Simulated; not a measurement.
## Sc2S3 (Fddd) as a reference phase

Wanted: Sc2S3 (Fddd) at rest, in the settings of the defect cells.

Main program and level: unnamed code; plane-wave PAW DFT, r2SCAN; relaxation of a reference phase for chemical potentials; PAW set soft_1.

## (1) The starting structure

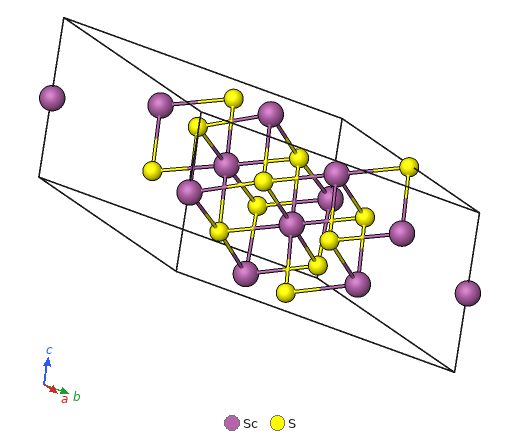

The starting structure, seen slightly off an axis (scandium purple, sulfur yellow). Bonds to atoms that aren't drawn are left out. Some periodic images of atoms are drawn too.

## (2) Reference phase

Lattice and positions are set free, within the symmetry that the program keeps.

File r2scan/input.yaml:

```yaml
crystal:
  lattice:
    - [0.0, 5.2139143, 11.0732817]
    - [3.7120175, 0.0, 11.0732817]
    - [3.7120175, 5.2139143, 0.0]
  atoms:
    - { symbol: Sc, position: [0.66641919, 0.66641919, 0.83358081] }
    - { symbol: Sc, position: [0.83358081, 0.83358081, 0.66641919] }
    - { symbol: Sc, position: [0.58358081, 0.58358081, 0.41641919] }
    - { symbol: Sc, position: [0.41641919, 0.41641919, 0.58358081] }
    - { symbol: Sc, position: [0.00222528, 0.00222528, 0.49777472] }
    - { symbol: Sc, position: [0.49777472, 0.49777472, 0.00222528] }
    - { symbol: Sc, position: [0.24777472, 0.24777472, 0.75222528] }
    - { symbol: Sc, position: [0.75222528, 0.75222528, 0.24777472] }
    - { symbol: S, position: [0.99032806, 0.50967194, 0.50967194] }
    - { symbol: S, position: [0.50967194, 0.99032806, 0.99032806] }
    - { symbol: S, position: [0.25967194, 0.74032806, 0.74032806] }
    - { symbol: S, position: [0.74032806, 0.25967194, 0.25967194] }
    - { symbol: S, position: [0.08418979, 0.5770587, 0.90653258] }
    - { symbol: S, position: [0.43221893, 0.90653258, 0.5770587] }
    - { symbol: S, position: [0.90653258, 0.43221893, 0.08418979] }
    - { symbol: S, position: [0.5770587, 0.08418979, 0.43221893] }
    - { symbol: S, position: [0.16581021, 0.6729413, 0.34346742] }
    - { symbol: S, position: [0.81778107, 0.34346742, 0.6729413] }
    - { symbol: S, position: [0.34346742, 0.81778107, 0.16581021] }
    - { symbol: S, position: [0.6729413, 0.16581021, 0.81778107] }
basis:
  ecutwfc: 500
  xc_grid: 2
hamiltonian:
  xc: r2scan
  pseudopotentials: { kind: paw, paw: { folder: soft_1 } }
kpoints:
  mp_grid: { grid: [5, 5, 5] }
scf:
  occupations: { method: fermi_dirac, width: 0.01 }
  max_iter: 150
output:
  forces: true
  stress: true
relax:
  f_tol: 0.01
  max_steps: 60
  cell: {}
checkpoint:
  write: "../r2scan.run"
  compress: false
  write_wavefunctions: false
  write_every: 100000
```

Started as:

```sh
$ dft run input.yaml --threads 4 --pin off --max-ram 6594MiB --backend cpu --events-out ev --progress --plain --runs-dir out
```

Numbers of over 12 decimals in the logs are rounded to 6 here.

Output:

```text
[... repeated set-up lines and file paths are left out, and long positions are rounded to six places ...]
Engine: dft, aarch64-unknown-linux-gnu
Pseudopotentials: kind: paw
Pseudopotential: Sc, paw, valence charge 11, recommended cutoff 500 eV (meta_gga), soft_1/Sc.paw
Pseudopotential: S, paw, valence charge 6, recommended cutoff 500 eV (meta_gga), soft_1/S.paw
Functional definition: r2SCAN
  parameter k0 = 0.174
  parameter k1 = 0.065
  parameter a1 = 4.9479
  exchange = r2scan_x(k0 = k0, k1 = k1, a1 = a1)
  correlation = r2scan_c
Crystal: 20 atoms, lattice volume = 428.628 Å³
Basis set: ecut = 500 eV, 10895 PW (Γ), exchange–correlation on 180×180×96 points (8 copies of the dense FFT grid, shifted against one another)
Bands: 100, of which v1, the nominal top of the filled ones, is band 80 counted from 1 (79 counted from 0)
Symmetry: 8 space group operations
Space group: Fddd (ITA 70), of the structure as read, at distance tolerance 7.5e-5 Å
k-points: 27 of 125
Non-local potential: Sc, projectors of the file, l = 0: 3, l = 1: 2, l = 2: 3, l = 3: 1
Non-local potential: S, projectors of the file, l = 0: 2, l = 1: 2, l = 2: 1
PAW form: soft (Blöchl's): semilocal exchange-correlation on the pseudo side does not see the compensation charge
PAW frozen core: Sc, regenerated for the run's functional (the file was generated under x = pbe(κ = 0.804, μ = 0.219515), c = pbe(β = 0.066725))
PAW frozen core: S, regenerated for the run's functional (the file was generated under x = pbe(κ = 0.804, μ = 0.219515), c = pbe(β = 0.066725))
PAW one-centre angular grid: Sc, 590 points (default); XC on 224 Gauss nodes
PAW one-centre angular grid: S, 302 points (default); XC on 160 Gauss nodes
Initial density: superposition of atomic densities (chi_scale 0.1, normalization cell, long waves kept (reshape's long-wave potential 0.03 eV rms))
Initial wavefunctions: pseudopotential atomic-orbital guess
Functional: x = r2scan, c = r2scan; τ floored in thin density (d = 2e-4 eV/Å³)
SCF iter   1: F=—  HF=-28039.018066 eV  |F-HF|=—  |Δ(HF+E_count)|=         —  Δρ=3.38e-2  dr2=1.01e1  dr2_τ=2.41e-1  ethr=3.10e-3  ⟨swp⟩=7.0  Hψ=11087  notcnv=0  defer=90
preconditioner: auto → Resta (q_TF=auto, 2.315 Å⁻¹)  ε∞=6.4  [insulator: Δε(μ)=1.206 eV  Ē_g=7.540 eV  σ=0.010 eV  W_gap=1.00  n_scr=92 (ndim 8)  ℏωp=17.6 eV  f_vac=0.009  D(μ)=0.00/eV (n_scr^D=0)  ε∞_Penn≈6.4]
SCF iter   2: F=—  HF=-28038.592656 eV  |F-HF|=—  |Δ(HF+E_count)|=   4.25e-1  Δρ=1.95e-2  dr2=2.82e0  dr2_τ=3.58e-2  ethr=3.10e-3  ⟨swp⟩=2.4  Hψ=4265  notcnv=0  defer=381
SCF iter   3: F=—  HF=-28038.490903 eV  |F-HF|=—  |Δ(HF+E_count)|=   1.02e-1  Δρ=7.26e-3  dr2=3.79e-1  dr2_τ=3.55e-2  ethr=1.76e-3  ⟨swp⟩=2.3  Hψ=3749  notcnv=0  defer=192
automatic band count: iteration 3 solves 93 bands in place of 100: the levels show a gap, and the empty bands left out lie too high to hold charge; the band table lists the bands solved (type scf.n_extra_bands for more)
SCF iter   4: F=—  HF=-28038.469116 eV  |F-HF|=—  |Δ(HF+E_count)|=   2.18e-2  Δρ=2.44e-3  dr2=3.71e-2  dr2_τ=5.55e-4  ethr=2.37e-4  ⟨swp⟩=3.0  Hψ=3607  notcnv=0  defer=192
SCF iter   5: F=—  HF=-28038.475447 eV  |F-HF|=—  |Δ(HF+E_count)|=   6.33e-3  Δρ=5.39e-4  dr2=2.54e-3  dr2_τ=1.01e-4  ethr=2.32e-5  ⟨swp⟩=2.3  Hψ=3563  notcnv=0  defer=192
SCF iter   6: F=—  HF=-28038.476328 eV  |F-HF|=—  |Δ(HF+E_count)|=   8.81e-4  Δρ=2.39e-4  dr2=3.53e-4  dr2_τ=1.91e-5  ethr=1.59e-6  ⟨swp⟩=2.0  Hψ=3691  notcnv=0  defer=192
SCF iter   7: F=—  HF=-28038.476475 eV  |F-HF|=—  |Δ(HF+E_count)|=   1.47e-4  Δρ=9.54e-5  dr2=6.46e-5  dr2_τ=3.39e-6  ethr=2.20e-7  ⟨swp⟩=2.0  Hψ=4431  notcnv=0  defer=195
SCF iter   8: F=—  HF=-28038.476600 eV  |F-HF|=—  |Δ(HF+E_count)|=   1.25e-4  Δρ=2.34e-5  dr2=2.73e-6  dr2_τ=1.16e-7  ethr=4.04e-8  ⟨swp⟩=2.1  Hψ=3671  notcnv=0  defer=195
SCF iter   9: F=—  HF=-28038.476602 eV  |F-HF|=—  |Δ(HF+E_count)|=   2.13e-6  Δρ=6.56e-6  dr2=2.23e-7  dr2_τ=1.06e-8  ethr=1.71e-9  ⟨swp⟩=2.0  Hψ=3641  notcnv=0  defer=195
SCF iter  10: F=-28038.476602 eV  HF=-28038.476602 eV  |F-HF|=1.11e-9  |Δ(HF+E_count)|=   4.78e-8  Δρ=1.23e-6  dr2=6.00e-9  dr2_τ=3.82e-10  ethr=6.25e-11  ⟨swp⟩=5.0  Hψ=9166  notcnv=0
SCF 1 converged in 10 iterations: F = -28038.476602 eV  dr2 = 6.00e-9
  greatest PAW one-centre occupation: 0.998 electrons in one spin orbital (limit 2), on the Sc atom at site 7 (counted from 0), in its partial waves of l = 0
relax step   1: F+E_penalty+E_count = -28038.47660171 eV  Δ(F+E_penalty+E_count) = +0.000e0 eV  max|allowed force component| = 2.335e-2 eV/Å  Δτ_max = 0.0000 Å  P = -0.246 GPa  Ω = 428.628 Å³  (10 SCF iters, dr2 threshold 1.00e-7 eV, accepted)
[... the SCF cycles and remarks between the steps are left out from here to the last step ...]
relax step   2: F+E_penalty+E_count = -28038.47763314 eV  Δ(F+E_penalty+E_count) = -1.031e-3 eV  max|allowed force component| = 2.285e-2 eV/Å  Δτ_max = 0.0058 Å  P = +0.114 GPa  Ω = 427.332 Å³  energy of the carried Pulay correction = +2.422e-4 eV  (5 SCF iters, dr2 threshold 1.89e-7 eV, accepted)
relax step   3: F+E_penalty+E_count = -28038.47801484 eV  Δ(F+E_penalty+E_count) = -3.817e-4 eV  max|allowed force component| = 8.014e-3 eV/Å  Δτ_max = 0.0029 Å  P = +0.012 GPa  Ω = 427.569 Å³  energy of the carried Pulay correction = +1.978e-4 eV  (5 SCF iters, dr2 threshold 5.50e-8 eV, accepted)
Initial wavefunctions: pseudopotential atomic-orbital guess (no wavefunctions were taken with the density)
iter 1 solved again at ethr=9.73e-7 eV; its pass at ethr=3.10e-3 eV (dr2=1.56e-3 eV) is discarded
SCF iter   1: F=—  HF=-28038.477710 eV  |F-HF|=—  |Δ(HF+E_count)|=         —  Δρ=3.92e-6  dr2=6.53e-8  dr2_τ=3.32e-8  ethr=9.73e-7  ⟨swp⟩=5.3  Hψ=19187  notcnv=0
eigensolver tolerance schedule: the retry pair's looser diagonalisation over-reported the residual by 23842.72 of it (diagonalisation noise at an unbounded share of the residual, at the tolerance the schedule requests for it); [...]
SCF iter   2: F=—  HF=-28038.477814 eV  |F-HF|=—  |Δ(HF+E_count)|=   1.04e-4  Δρ=2.66e-6  dr2=2.52e-8  dr2_τ=5.82e-9  ethr=4.08e-11  ⟨swp⟩=3.9  Hψ=7412  notcnv=0
SCF iter   3: F=—  HF=-28038.477814 eV  |F-HF|=—  |Δ(HF+E_count)|=  4.44e-10  Δρ=1.68e-6  dr2=6.89e-9  dr2_τ=1.26e-9  ethr=1.58e-11  ⟨swp⟩=2.0  Hψ=3251  notcnv=0
SCF iter   4: F=—  HF=-28038.477814 eV  |F-HF|=—  |Δ(HF+E_count)|=   3.19e-9  Δρ=2.76e-7  dr2=4.93e-10  dr2_τ=4.56e-11  ethr=4.31e-12  ⟨swp⟩=2.0  Hψ=3996  notcnv=0
SCF iter   5: F=—  HF=-28038.477814 eV  |F-HF|=—  |Δ(HF+E_count)|=  2.11e-10  Δρ=2.41e-7  dr2=3.03e-10  dr2_τ=2.03e-11  ethr=1.00e-12  ⟨swp⟩=4.3  Hψ=8433  notcnv=0
SCF iter   6: F=-28038.477814 eV  HF=-28038.477814 eV  |F-HF|=2.91e-11  |Δ(HF+E_count)|=  3.27e-11  Δρ=9.79e-8  dr2=6.00e-11  dr2_τ=2.73e-12  ethr=1.00e-12  ⟨swp⟩=4.0  Hψ=7560  notcnv=0
SCF 4 converged in 6 iterations: F = -28038.477814 eV  dr2 = 6.00e-11
relax step   4: F+E_penalty+E_count = -28038.47781449 eV  Δ(F+E_penalty+E_count) = +2.004e-4 eV  max|allowed force component| = 8.024e-3 eV/Å  Δτ_max = 0.0000 Å  P = +0.011 GPa  Ω = 427.569 Å³  stress off target by 2.48e-2 GPa  SCF on the basis re-selected at this cell (its energy is not comparable with the rows above)  (6 SCF iters)
basis re-selected at this cell: Δ(F+E_penalty+E_count) = +2.004e-4 eV, ΔP = -0.000 GPa vs the last step (what re-selecting the basis moved, of the pressure what is left beyond the Pulay correction that the steps carried, after the strain that the cell walked [...]
SCF converged after 6 iterations
Free energy (F): -28038.477814 eV
Harris-Foulkes:  -28038.477814 eV  (|F-HF|=2.91e-11)
Internal energy: -28038.477814 eV  (E = F + TS)
E sigma→0 (E₀):  -28038.477814 eV
Fermi energy:    7.009248 eV
--- Per-component energies (eV) ---
  E_band       = -1639.178669
  E_kinetic    = 2928.885131
  E_local      = -9939.034092  (includes V_loc(G=0)·N_el)
  E_nonlocal   = 1525.627189
  E_hartree    = 3644.149406
  E_xc         = -1678.448605
  E_vxc        = -2006.221773  (∫ρ·V_xc dr)
  E_paw        = -15391.543519  (= ΣΔE_a)
  E_vpaw       = -1547.632933  (= ΣTr[D̂ρ^β])
  E_aug_tail   = 0.000158  (compensation charges beyond the density's cutoff)
  E_vtau       = 110.898596  (kinetic-family band-sum trace: ∫τ·v_τ [+ j·A + Jᵃ·Aᵃ] dr)
  E_ewald      = -9124.888352
  E_core_change = -3.225131  (= ΣΔE_core)
  E_smearing   = -0.000000  (= −TS)
  E_closure    = -0.000000  (closes the sum)
  Σ components = -28038.477814   (vs F -28038.477814, Δ=0.00e0)
--- Forces (eV/Å), atoms counted from 1 ---
  atom   1  Sc     0.00000000     0.00000000    -0.00118085
  atom   2  Sc     0.00000000    -0.00000000     0.00118085
  atom   3  Sc     0.00000000     0.00000000     0.00118085
  atom   4  Sc     0.00000000    -0.00000000    -0.00118085
  atom   5  Sc     0.00000000     0.00000000     0.00802399
  atom   6  Sc     0.00000000     0.00000000    -0.00802399
  atom   7  Sc     0.00000000     0.00000000    -0.00802399
  atom   8  Sc     0.00000000     0.00000000     0.00802399
  atom   9  S      0.00036159     0.00000000     0.00000000
  atom  10  S     -0.00036159     0.00000000     0.00000000
  atom  11  S     -0.00036159     0.00000000     0.00000000
  atom  12  S      0.00036159     0.00000000     0.00000000
  atom  13  S      0.00204660     0.00082617     0.00198359
  atom  14  S      0.00204660    -0.00082617    -0.00198359
  atom  15  S     -0.00204660     0.00082617    -0.00198359
  atom  16  S     -0.00204660    -0.00082617     0.00198359
  atom  17  S     -0.00204660    -0.00082617    -0.00198359
  atom  18  S     -0.00204660     0.00082617     0.00198359
  atom  19  S      0.00204660    -0.00082617     0.00198359
  atom  20  S      0.00204660     0.00082617    -0.00198359
  max |Σ_I F_I| component: 2.17e-18 eV/Å
--- Stress (GPa, compression-positive) ---
       -0.008362       0.000000       0.000000
        0.000000       0.017502       0.000000
        0.000000       0.000000       0.024829
  P = ⅓ Tr σ = 0.0113 GPa (0.113 kbar)
--- Relaxed structure (3 steps of the walk, 3 accepted, 1 SCFs on fresh bases) ---
  F+E_penalty+E_count = -28038.47781449 eV   max|allowed force component| = 8.024e-3 eV/Å   (the final SCF, on the basis selected at the relaxed cell)
  cell:  # Å, volume = 427.5694 Å³
    - [0.0, 5.211011, 11.059876]
    - [3.709406, 0.0, 11.059876]
    - [3.709406, 5.211011, 0.0]
  atoms:
    - { symbol: Sc, position: [0.666411, 0.666411, 0.833589] }
    - { symbol: Sc, position: [0.833589, 0.833589, 0.666411] }
    - { symbol: Sc, position: [0.583589, 0.583589, 0.416411] }
    - { symbol: Sc, position: [0.416411, 0.416411, 0.583589] }
    - { symbol: Sc, position: [0.002398, 0.002398, 0.497602] }
    - { symbol: Sc, position: [0.497602, 0.497602, 0.002398] }
    - { symbol: Sc, position: [0.247602, 0.247602, 0.752398] }
    - { symbol: Sc, position: [0.752398, 0.752398, 0.247602] }
    - { symbol: S, position: [0.990296, 0.509704, 0.509704] }
    - { symbol: S, position: [0.509704, 0.990296, 0.990296] }
    - { symbol: S, position: [0.259704, 0.740296, 0.740296] }
    - { symbol: S, position: [0.740296, 0.259704, 0.259704] }
    - { symbol: S, position: [0.084305, 0.576878, 0.906167] }
    - { symbol: S, position: [0.432650, 0.906167, 0.576878] }
    - { symbol: S, position: [0.906167, 0.432650, 0.084305] }
    - { symbol: S, position: [0.576878, 0.084305, 0.432650] }
    - { symbol: S, position: [0.165695, 0.673122, 0.343833] }
    - { symbol: S, position: [0.817350, 0.343833, 0.673122] }
    - { symbol: S, position: [0.343833, 0.817350, 0.165695] }
    - { symbol: S, position: [0.673122, 0.165695, 0.817350] }
```

The job ended after 5 min (4 threads of Arm Neoverse N1, shared host; peak memory 2.5 GiB).

The steps of the relaxation:

| step | energy less that of the first step (eV) | largest force component (eV/Å) | pressure (GPa) | volume (Å³) |
| --- | --- | --- | --- | --- |
| 1 | 0.0000 | 0.0234 | -0.25 | 428.63 |
| 2 | -0.0010 | 0.0228 | 0.11 | 427.33 |
| 3 | -0.0014 | 0.0080 | 0.01 | 427.57 |
| 4* | -0.0012 | 0.0080 | 0.01 | 427.57 |

Relaxation steps marked * repeat the geometry before them on a plane-wave basis chosen anew for their cell, so energy and pressure can jump there.

The run keeps the 8 symmetry operations that it works with, so distortions that break them were not tested.

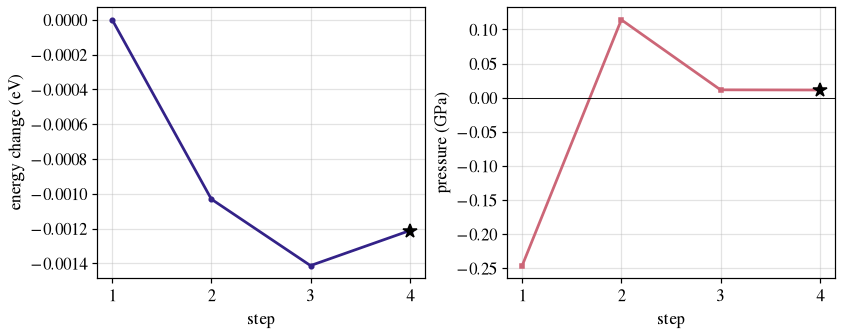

Energy and pressure along the relaxation. Stars mark steps on a basis chosen anew.

| conventional cell, symmetrised | before | after | change |
| --- | --- | --- | --- |
| a (Å) | 7.424 | 7.419 | -0.1 % |
| b (Å) | 10.428 | 10.422 | -0.1 % |
| c (Å) | 22.147 | 22.120 | -0.1 % |
| volume (Å³/atom) | 21.43 | 21.38 | -0.2 % |

Final coordinates:

```xyz
20
Lattice="0.0000 5.2110 11.0599 3.7094 0.0000 11.0599 3.7094 5.2110 0.0000" Properties=species:S:1:pos:R:3 pbc="T T T"
Sc    5.5641    7.8165   14.7409
Sc    5.5641    7.8165   18.4388
Sc    3.7094    5.2110   12.9088
Sc    3.7094    5.2110    9.2109
Sc    1.8547    2.6055    0.0530
Sc    1.8547    2.6055   11.0068
Sc    3.7094    5.2110    5.4769
Sc    3.7094    5.2110   16.6429
S     3.7814    7.8165   16.5898
S     7.3468    7.8165   16.5898
S     5.4921    5.2110   11.0599
S     1.9267    5.2110   11.0599
S     5.5012    5.1614    7.3126
S     5.5012    5.2607   14.8072
S     1.9176    5.1614   14.8072
S     1.9176    5.2607    7.3126
S     3.7723    2.6552    9.2772
S     3.7723    7.7669   12.8425
S     3.6465    2.6552   12.8425
S     3.6465    7.7669    9.2772
```

Numbers from this step:

```
energy per atom on the program's zero : -1401.9239 eV
```

The cell shrank by 0.2 % in volume.

## (3) Summary of results

```yaml
formation_energy_from_sc_hcp_and_s_pnnm: -2.217 eV/atom
volume_per_atom_start_and_end: 21.43 and 21.38 Å³
cell_vectors_at_the_end_lengths: 12.226, 11.665, 6.396 Å
```

What this shows: The cell shrank by 0.2 % in volume. The energy per atom is on the program's own zero and has a meaning only in differences between runs alike.

[Logs are printed without paths, hosts, clocks, repeated set-up lines and the standing remarks that a program may print on its own settings, such as how far it seeks lower states.]

[Elemental Th, Pa, Ac and Ra were run at their measured lattice, without relaxation.]

[Hosts, paths, dates, database ids (printed as entryN), source tags and the programs' standing remarks are cut or masked in the printed files.]
